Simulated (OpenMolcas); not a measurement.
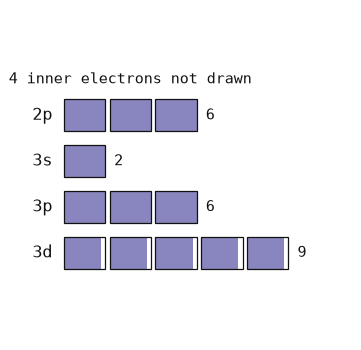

*The outer shells of the leading configuration of the lowest level: a box for each of the 2l + 1 orbitals, shaded by the share of the shell that is filled, with the electron count at the right.*

## Multiconfigurational calculation, with input and output: Cu²⁺

System: Cu²⁺, among 6 point charges of −1 e at 2 Å, trigonal prism (D3h), axial distortion 0.99, whose field is part of the energies.
Method: state-averaged SS-CASPT2, IPEA shift 0.25, imaginary shift 0.1 hartree, closed shells 3s 3p correlated, active space 9 electrons in the shell 3d, basis ANO-RCC-VDZP, DKH2 scalar Hamiltonian, spin-orbit coupling by RASSI with atomic mean-field integrals (OpenMolcas).

Input file:
```
&GATEWAY
Coord
1

Cu 0.0 0.0 0.0
Basis=ANO-RCC-VDZP
Group=NoSym
NoMove
AngMom=0.0 0.0 0.0
AMFI
XField
6 Angstrom 0
1.500430 0.000000 1.322388 -1.000000
-0.750215 1.299410 1.322388 -1.000000
-0.750215 -1.299410 1.322388 -1.000000
1.500430 0.000000 -1.322388 -1.000000
-0.750215 1.299410 -1.322388 -1.000000
-0.750215 -1.299410 -1.322388 -1.000000
&SEWARD
&RASSCF
FileOrb=start.orb
Symmetry=1
Spin=2
nActEl=9 0 0
Inactive=9
Ras2=5
CIRoot=5 5 1
SDav=5
CIMx=300
Iter=120 100
PrWF=0.3
OrbListing=Nothing
MaxOrb=0
>>> COPY $Project.JobIph JOB001
&RASSI
NrOfJobIphs=1 5
1 2 3 4 5
IphNames
JOB001
EJob
SpinOrbit
DIPRint=1.0
SOCoupling=1000.0
Subsets=2
Property=9
'ANGMOM' 1 'ANGMOM' 2 'ANGMOM' 3 'MLTPL  1' 1 'MLTPL  1' 2 'MLTPL  1' 3
'AMFI' 1 'AMFI' 2 'AMFI' 3
SOProperty=3
'ANGMOM' 1 'ANGMOM' 2 'ANGMOM' 3
>>> COPY JOB001 $Project.JobIph
&CASPT2
Multistate=5 1 2 3 4 5
NoMult
Frozen=5
IPEA=0.25
Imaginary=0.1
MaxIter=60
WThr=0.0 0.3 0.05
PrWF=0.5
NoMix
```

The file start.orb holds starting orbitals from an earlier step. A driver script formed the levels outside the program, from RASSI's spin-orbit matrix and the CASPT2 energies (for multi-state variants, the effective Hamiltonian), averaged over the components of each term or state. The log and the time are those of the CASPT2 step.

Command:
```bash
OMP_NUM_THREADS=1 MOLCAS_MEM=1689 MOLCAS_PROJECT=a pymolcas a.inp > a.log  # once for each step of the input, in one work folder
```

The program's output (extracts):
```
--- CASPT2 ---
Orbital specifications:
      -----------------------

      Symmetry species                           1
                                                 a
      Frozen orbitals                            5
      Inactive orbitals                          4
      Active orbitals                            5
      Secondary orbitals                        20
      Deleted orbitals                           0
      Number of basis functions                 34
Type of calculation                        SS-CASPT2
      Fock operator                              state-specific
      IPEA shift                                 0.25
      Real shift                                 0.00
      Imaginary shift                            0.10
      The input orbitals will be transformed to quasi-canonical
Reference energy:       -1655.3902730498
      E2 (Non-variational):      -0.5259499665
      Shift correction:          -0.0001214856
      E2 (Variational):          -0.5260714521
      Total energy:           -1655.9163445019
      Residual norm:              0.0000007323
      Reference weight:           0.93193
      Contributions to the CASPT2 correlation energy
      Active & Virtual Only:         -0.3018329742
      One Inactive Excited:          -0.1746727679
      Two Inactive Excited:          -0.0494442244
Reference energy:       -1655.3902730467
      E2 (Non-variational):      -0.5259499452
      Shift correction:          -0.0001214850
      E2 (Variational):          -0.5260714301
      Total energy:           -1655.9163444768
      Residual norm:              0.0000007317
      Reference weight:           0.93193
      Contributions to the CASPT2 correlation energy
      Active & Virtual Only:         -0.3018329539
      One Inactive Excited:          -0.1746727669
      Two Inactive Excited:          -0.0494442244
::    CASPT2 Root  1     Total energy:  -1655.91634450
::    CASPT2 Root  2     Total energy:  -1655.91634448
::    CASPT2 Root  3     Total energy:  -1655.91200611
::    CASPT2 Root  4     Total energy:  -1655.90243106
::    CASPT2 Root  5     Total energy:  -1655.90266803
```

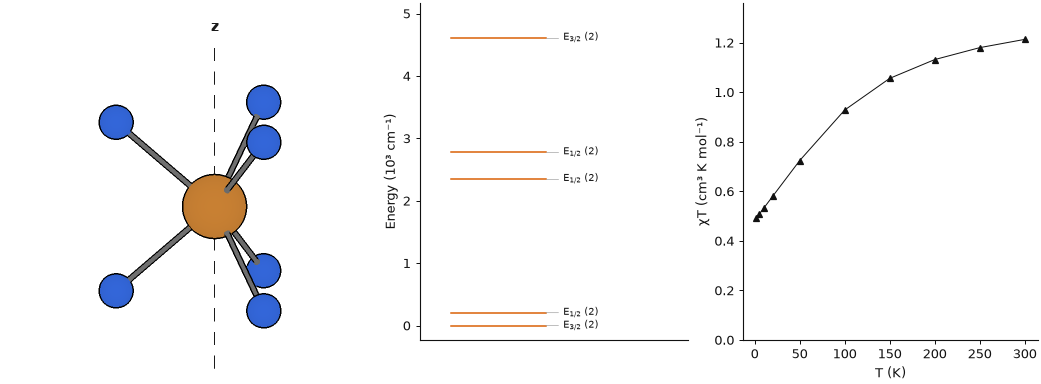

*Cu²⁺ (3d⁹) among 6 point charges of −1 e at 2 Å, arranged as: trigonal prism (D3h), axial distortion 0.99, with its levels and susceptibility. Labels give the representation in O, Td, D4 or D3 as the site allows (double group for half-integer spin) where it could be assigned and, in brackets, the degeneracy; spin-free states, where drawn, share the zero of the spin-orbit levels. Powder susceptibility by Van Vleck's formula.*

The ground level is E₃/₂, a Kramers doublet, 100 % from states of spin multiplicity 2. Its principal g values are 0.00, 0.00 and 3.93, easy-axis. The next level lies at 206 cm⁻¹ (E₁/₂). χT is 0.493 cm³ K mol⁻¹ at 2 K and 1.21 at 300 K, an effective moment of 3.12 μB.

Key numbers:

- outcome: converged
- energy of the lowest spin-free term: −1655.91634 hartree
- energy of the lowest spin-orbit level: −1655.91903 hartree
- CASPT2 correlation energy: −0.5261 hartree
- largest spread among components of a term: 52.0 cm⁻¹
- lowest reference weight: 0.932
- hardware: 1 thread of Arm Neoverse V2, 24 GiB of memory available, shared host
- peak memory: 0.35 GiB

Notes:

The components of ²E, which symmetry makes degenerate, are split by 52 cm⁻¹ in CASPT2. This is an artefact; the levels of such states rest on averages and are uncertain by about as much. To bear in mind: point charges lack covalency, field too small at true ligand charges.

The OpenMolcas run behind this took 0.5 s on one thread of Arm Neoverse V2. The machine was shared with other jobs.
